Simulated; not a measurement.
# V_O in SrO (Fm-3m): charge-transition levels and formation energies

Aim: at which Fermi levels does V_O in SrO (Fm-3m) change its charge? The model is a cell of 36 host atoms with 1 O taken out.

Program: an electronic-structure code. Level of theory: place-levels on r2SCAN runs: charge-transition levels and formation energies with image-charge correction and potential alignment at the atomic sites; PAW set soft_1. Results are calculated unless marked as measured.

## 1. The structure

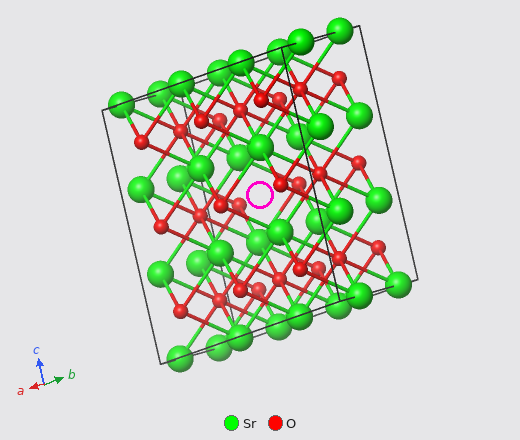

The cell as given, slightly off an axis (strontium green, oxygen red). A ring marks the centre wherever it is empty. Some periodic images of atoms are drawn too.

The cell holds 35 atoms: 18 Sr and 17 O. Its edges and angles: a = 7.298 Å, b = 10.947 Å, c = 10.947 Å, α = 60.0°, β = 60.0°, γ = 60.0°. It derives from SrO (space group Fm-3m). Nearest the centre at fractional (0.500, 0.333, 0.667): Sr9 at 2.58 Å, Sr23 at 2.58 Å, Sr11 at 2.58 Å, Sr5 at 2.58 Å, Sr21 at 2.58 Å, Sr27 at 2.58 Å, O20 at 3.65 Å, O6 at 3.65 Å.

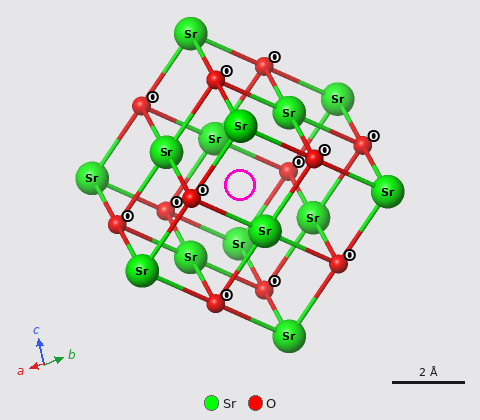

The atoms within 5 Å of the centre. A ring marks the centre wherever it is empty.

As a file:

```xyz
35
Lattice="0.0000 5.1603 5.1603 7.7404 0.0000 7.7404 7.7404 7.7404 0.0000" Properties=species:S:1:pos:R:3 pbc="T T T"
Sr    2.5801    2.5801    2.5801
O     0.0000    0.0000    0.0000
Sr    5.1603    5.1603    2.5801
O     2.5801    2.5801    0.0000
Sr    7.7404    7.7404    2.5801
O     5.1603    5.1603    0.0000
Sr    5.1603    2.5801    5.1603
O     2.5801    0.0000    2.5801
Sr    7.7404    5.1603    5.1603
O     5.1603    2.5801    2.5801
Sr   10.3205    7.7404    5.1603
O     7.7404    5.1603    2.5801
Sr    7.7404    2.5801    7.7404
O     5.1603    0.0000    5.1603
Sr   10.3205    5.1603    7.7404
O     7.7404    2.5801    5.1603
Sr   12.9007    7.7404    7.7404
O    10.3205    5.1603    5.1603
Sr    2.5801    5.1603    5.1603
O     0.0000    2.5801    2.5801
Sr    5.1603    7.7404    5.1603
O     2.5801    5.1603    2.5801
Sr    7.7404   10.3205    5.1603
O     5.1603    7.7404    2.5801
Sr    5.1603    5.1603    7.7404
O     2.5801    2.5801    5.1603
Sr    7.7404    7.7404    7.7404
O     5.1603    5.1603    5.1603
Sr   10.3205   10.3205    7.7404
Sr    7.7404    5.1603   10.3205
O     5.1603    2.5801    7.7404
Sr   10.3205    7.7404   10.3205
O     7.7404    5.1603    7.7404
Sr   12.9007   10.3205   10.3205
O    10.3205    7.7404    7.7404
```

Known beforehand: the electronic dielectric constant, 3.86, and the static one, 21.43, computed on the host (DFPT, PBEsol, on the r2SCAN cell), and a cell off the functional's own equilibrium shifts the ionic part.

The cell's shortest repeat is 7.3 Å.

## 2. The runs of each charge state

A transition level is the Fermi level at which two charge states cost the same, so each charge needs its own total energy, at its own relaxed structure.

Each atom starts 0.05 Å or so off its site in a random direction: a symmetric start keeps its symmetry, and would miss off-centre moves and Jahn–Teller distortions. Forces are taken at one point at (¼, ¼, ¼). The cell holds 1 electron more than the neutral one, with a uniform background that keeps it neutral on the whole. The electron count is odd, so at least one spin is unpaired; this run locks the moment at 1 μB.

The sampling was tested on the host first: at the k-points planned (1x1x1 shifted 0.25 0.25 0.25) its energy lies 0.000 eV an atom from the dense-mesh value, under the bound of 0.02 eV set for this test; that bounds the host's error, not the defect's.

One of the inputs; charge, spin and start change from state to state.

File qm1_M1.relax/input.yaml:

```yaml
crystal:
  lattice:
    - [0.0, 2.58013597, 2.58013597]
    - [2.58013597, 0.0, 2.58013597]
    - [2.58013597, 2.58013597, 0.0]
  atoms:
    - { symbol: Sr, position: [0.5, 0.5, 0.5] }
    - { symbol: O, position: [0.0, 0.0, 0.0] }
  supercell: [2, 3, 3]
  defects: [{ vacancy: 29 }]
total_charge: -1
basis:
  ecutwfc: 500
  xc_grid: 2
hamiltonian:
  xc: r2scan
  pseudopotentials: { kind: paw, paw: { folder: soft_1 } }
kpoints:
  mp_grid: { grid: [1, 1, 1], shift: [0.25, 0.25, 0.25] }
magnetization:
  spin_polarized: true
  initial_magnetization: 1
  spin_locking: { lock_magnetization: hard }
scf:
  occupations: { method: fixed }
  max_iter: 60
output:
  forces: true
  charged_corrections: { epsilon: 3.86, static_epsilon: 21.43 }
relax:
  f_tol: 0.02
  max_steps: 80
  random_displacement: { amplitude: 0.05, seed: 5267 }
checkpoint:
  write: "../qm1_M1.relax.run"
  compress: false
  write_wavefunctions: true
  write_every: 100000
```

On the command line:

```sh
> dft run input.yaml --threads 4 --pin off --max-ram 7536MiB --backend cpu --events-out ev --progress --plain --runs-dir out
```

The relaxed structure is kept and the sampling changed to a 2×2×2 shifted mesh.

The run of this state that the levels use, under r2SCAN:

File qm1_M1.point/input.yaml:

```yaml
crystal:
  checkpoint: "../qm1_M1.relax.run"
  host: checkpoint
total_charge: -1
basis:
  ecutwfc: 500
  xc_grid: 2
hamiltonian:
  xc: r2scan
  pseudopotentials: { kind: paw, paw: { folder: soft_1 } }
kpoints:
  mp_grid: { grid: [2, 2, 2], shift: [0.5, 0.5, 0.5] }
magnetization:
  spin_polarized: true
  initial_magnetization: 1
  spin_locking: { lock_magnetization: hard }
scf:
  occupations: { method: fermi_dirac, width: 0.01 }
  max_iter: 60
output:
  forces: true
  eigenvalues: true
  charged_corrections:
    epsilon: 3.86
    static_epsilon: 21.43
    defect_position: [0.5, 0.333333, 0.666667]
  eigenstates: { localisation: true }
  populations: true
  efg: {}
checkpoint:
  read: "../qm1_M1.relax.run"
  write: "../qm1_M1.point.run"
  compress: false
  write_wavefunctions: false
  write_every: 100000
```

Relaxations under r2SCAN at one point at (¼, ¼, ¼); times on 4 threads of Arm Neoverse N1, shared host:

```
charge  moment (μB)  occupations    outcome  steps  largest displacement against the far atoms (Å)     time
    −1            1        fixed  converged      5                                            0.08  3.6 min
     0            0        fixed  converged      5                                            0.08     84 s
    +1            1        fixed  converged      4                                            0.13  2.6 min
    +2            0        fixed  converged      4                                            0.21     75 s
```

Single points under r2SCAN at a 2×2×2 shifted mesh; times on 4 threads of Arm Neoverse N1, shared host:

```
charge  moment (μB)  occupations    outcome     time
    −1            1  fermi-dirac  converged  3.9 min
     0            0  fermi-dirac  converged     94 s
    +1            1  fermi-dirac  converged  3.7 min
    +2            0  fermi-dirac  converged     87 s
```

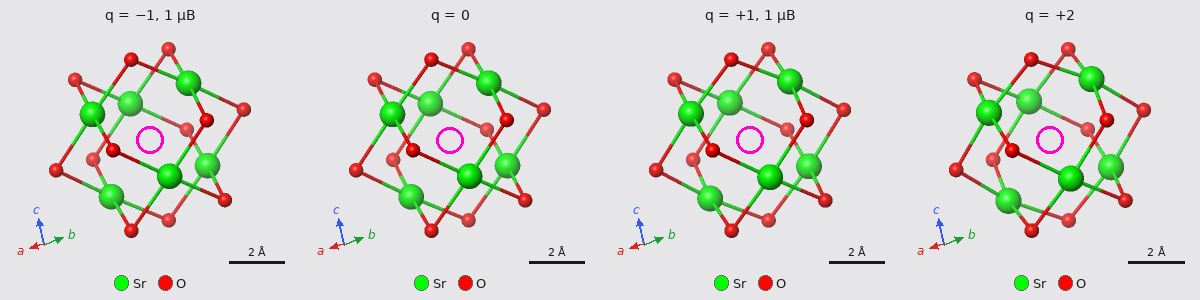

The structures near the centre after relaxation with r2SCAN, by charge. A ring marks the centre wherever it is empty.

Distances (Å) from the ideal centre to the nearest atoms after relaxation with r2SCAN:

```
charge  moment (μB)       1.       2.       3.       4.       5.       6.
    −1            1  Sr 2.65  Sr 2.65  Sr 2.65  Sr 2.66  Sr 2.66  Sr 2.66
     0            0  Sr 2.65  Sr 2.65  Sr 2.65  Sr 2.65  Sr 2.65  Sr 2.67
    +1            1  Sr 2.68  Sr 2.68  Sr 2.69  Sr 2.69  Sr 2.71  Sr 2.71
    +2            0  Sr 2.74  Sr 2.74  Sr 2.75  Sr 2.76  Sr 2.78  Sr 2.79
```

## 3. Placing the levels, r2SCAN

A charged cell interacts with its images and the background, and its potential has another zero than the host's. place-levels removes the first by a point-charge model, screened by the static dielectric constant since the ions have relaxed around the charge, and the second by comparing potentials at atoms far from the defect.

The host is a run of the defect-free crystal in the same cutoffs, grids and k-points, so that basis and sampling errors cancel in part in the differences. Its band edges come from a run of the primitive cell that searches the zone for them. The host is run in a cell of 18 atoms on a matching mesh. Chemical potentials are energies per atom of O (O2 molecule), run with the same functional and cutoff.

File levels.point.yaml:

```yaml
host:
  run: host.point.run
  levels_from: { run: edges.point.run }
states: [qm1_M1.point.run, q0.point.run, qp1_M1.point.run, qp2.point.run]
geometry_from:
  qm1_M1.point.run: qm1_M1.relax.run
  q0.point.run: q0.relax.run
  qp1_M1.point.run: qp1_M1.relax.run
  qp2.point.run: qp2.relax.run
chemical_potentials:
  O:
    energy: -565.989614
    dataset: <sha256 of the dataset>
epsilon: 3.86
static_epsilon: 21.43
vertical:
  - { from: qm1_M1.point.run, to: qm1_M1.point_neutral.run }
  - { from: qp1_M1.point.run, to: qp1_M1.point_neutral.run }
  - { from: qp2.point.run, to: qp2.point_neutral.run }
```

On the command line:

```sh
> dft place-levels levels.point.yaml -- --threads 4 --pin off --max-ram 7536MiB
```

Numbers of over 12 decimals in the logs are rounded to 6 here.

Log:

```text
[... repeated set-up lines and file paths are left out, and long positions are rounded to six places ...]
(+2/+1) 1.496 eV above the valence edge, 2.303 eV under the conduction edge
(+1/0) 3.230 eV above the valence edge, 0.569 eV under the conduction edge
(0/-1) 3.814 eV above the valence edge (+4.261 eV without the band-filling correction), in the conduction band
formation energy of charge +2: +2.187 eV with the Fermi level at the valence edge
formation energy of charge +1: +3.683 eV with the Fermi level at the valence edge
formation energy of charge 0: +6.913 eV with the Fermi level at the valence edge
formation energy of charge -1: +10.727 eV with the Fermi level at the valence edge
vertical -1 to 0: no energy, since no alignment is typed
  the change from vertical[0].from (qm1_M1.point.run) to vertical[0].to (qm1_M1.point_neutral.run): by its potential at epsilon 3.86 it is spread over the cell along a vector, with an rms radius of about 6.7 Å (2.9 4.3 4.3 Å across the planes of the cell's [...]
vertical +1 to 0: no energy, since no alignment is typed
  the change from vertical[1].from (qp1_M1.point.run) to vertical[1].to (qp1_M1.point_neutral.run): by its potential at epsilon 3.86 it stands at 0.501 0.333 0.667, with an rms radius of about 1.5 Å (0.8 0.9 0.9 Å across the planes of the cell's vectors); [...]
vertical +2 to 0: no energy, since no alignment is typed
  the change from vertical[2].from (qp2.point.run) to vertical[2].to (qp2.point_neutral.run): by its potential at epsilon 3.86 it stands at 0.501 0.334 0.665, with an rms radius of about 1.4 Å (0.7 0.9 0.9 Å across the planes of the cell's vectors); [...]
  edges by r2scan of host.levels_from (edges.point.run), its mesh sampled to repeats of 32.84 Å (the valence edge +0.062 eV and the conduction edge -0.310 eV from those of the host's own run), gap 3.799 eV; the host is sampled to repeats of 19.31 Å
  the defect's cells are sampled to repeats of 19.31 Å, like sampling
  charge +2: -73734.1588 eV with its correction of +0.396 eV, at epsilon 21.43, aligned at sites: -0.0231 eV, mean over 29 atomic sites at or beyond 3.65 Å from the defect at [0.5000, 0.3333, 0.6667], with +0.000000 for the charge's moments and without [...]
  charge +1: -73725.1474 eV with its correction of +0.037 eV, at epsilon 21.43, aligned at sites: -0.0734 eV, mean over 29 atomic sites at or beyond 3.65 Å from the defect at [0.5000, 0.3333, 0.6667], with +0.000000 for the charge's moments and without [...]
  charge 0: +0.000 eV for its dipole among its images, +0.000 omitted
  charge -1: -73702.6244 eV with its correction of +0.224 eV, at epsilon 21.43, aligned at sites: -0.1134 eV, mean over 29 atomic sites at or beyond 3.65 Å from the defect at [0.5000, 0.3333, 0.6667], with +0.000000 for the charge's moments and without [...]
  states[0] (qm1_M1.point.run): levels filled in part (TS 0.001 eV): its energy is of no whole electron's
  of states[3] (qp2.point.run): it parts from the run that its charge is read beside by 2 carriers, of which the mean alone is read, by its potential at epsilon 3.86, taken for that of held ions (one typed too small widens it): that is narrow, but one of them [...]
  of states[2] (qp1_M1.point.run): its alignment with the host at atomic sites is doubtful: the mean over the far sites moves by +0.1135 eV from their farther parts to their nearer, more than 0.05 eV. [...]
  of states[1] (q0.point.run): its displacements don't fall off away from the defect: farther atoms stand 0.011 Å off the host's places. [...]
  of states[0] (qm1_M1.point.run): it parts from the run at its places by a charge that spreads by about 4.3 Å along one vector (1.5 Å or more is wide), by its potential at epsilon 3.86, taken for that of held ions (one typed too small widens it), where the [...]
  vertical[0].from (qm1_M1.point.run): levels filled in part (TS 0.001 eV): its energy is of no whole electron's
  of vertical[0].from (qm1_M1.point.run): its displacements don't fall off away from the defect: farther atoms stand 0.018 Å off the host's places. [...]
  of vertical[0].to (qm1_M1.point_neutral.run): its displacements don't fall off away from the defect: farther atoms stand 0.018 Å off the host's places. [...]
  of vertical[1].from (qp1_M1.point.run): its displacements don't fall off away from the defect: farther atoms stand 0.018 Å off the host's places. [...]
  of vertical[1].to (qp1_M1.point_neutral.run): its displacements don't fall off away from the defect: farther atoms stand 0.018 Å off the host's places. [...]
  of vertical[2].from (qp2.point.run): its displacements don't fall off away from the defect: farther atoms stand 0.029 Å off the host's places. [...]
  vertical[2].to (qp2.point_neutral.run): levels filled in part (TS 0.004 eV): its energy is of no whole electron's
  of vertical[2].to (qp2.point_neutral.run): its displacements don't fall off away from the defect: farther atoms stand 0.029 Å off the host's places. [...]
```

The job ended after 0.63 s (4 threads of Arm Neoverse N1, shared host).

[end of part 1 of 2]

[Logs are printed without paths, hosts, clocks, repeated set-up lines and the standing remarks that a program may print on its own settings, such as how far it seeks lower states.]

[Hosts, paths, dates, database ids (printed as entryN), source tags and the programs' standing remarks are cut or masked in the printed files.]

[Where a table of states has a column of steps, it counts the stored structures, which are thinned; the runs took as many ionic steps or more.]

[A defect's name tells the site on which it was built; relaxed atoms can leave that site.]

[For some hosts the program warned that the k-mesh of the response run may be too coarse for force constants and the static dielectric constant; such warnings are not shown here.]
